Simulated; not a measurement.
# Band structure of TiO₂

A single layer of TiO₂ with a hexagonal cell, 1.9 Å from its lowest to its highest nuclei, with a = 2.989 Å in the plane. The plot shows bands computed with PBE (a plane-wave cutoff of 420 eV and 10 × 10 × 1 k-points). Zero is the top of the valence band.

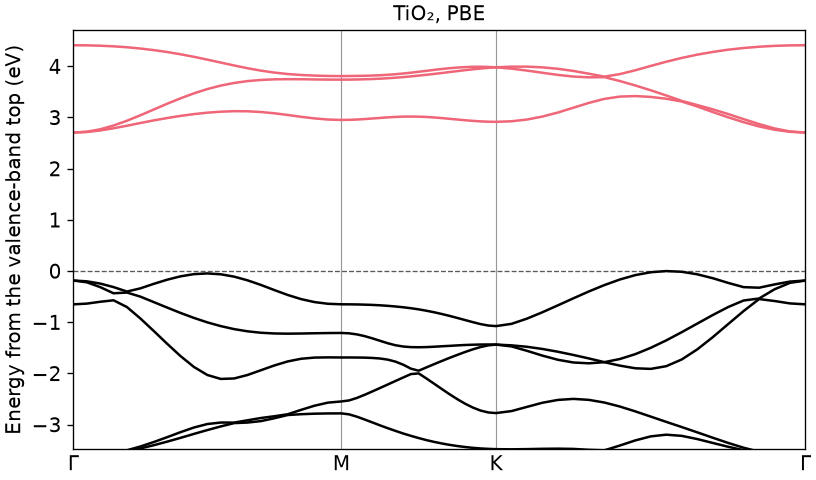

**Where on the path does the valence band peak?** Between Γ and K (about 45 % of the way from Γ).

**Where is the bottom of the conduction band?** At Γ.

**Is the gap on this path direct, and how large is it?** Indirect, 2.71 eV; the smallest vertical gap is 2.89 eV.

PBE as a rule gives too small a gap, so the measured one is probably larger.

Measured cost: 1.4 s on 4 threads of Intel Xeon 6975P-C (Granite Rapids), shared host (SCF and bands, PBE, TiO2, 3 atoms, k-mesh 10×10×1, cutoff 420 eV).
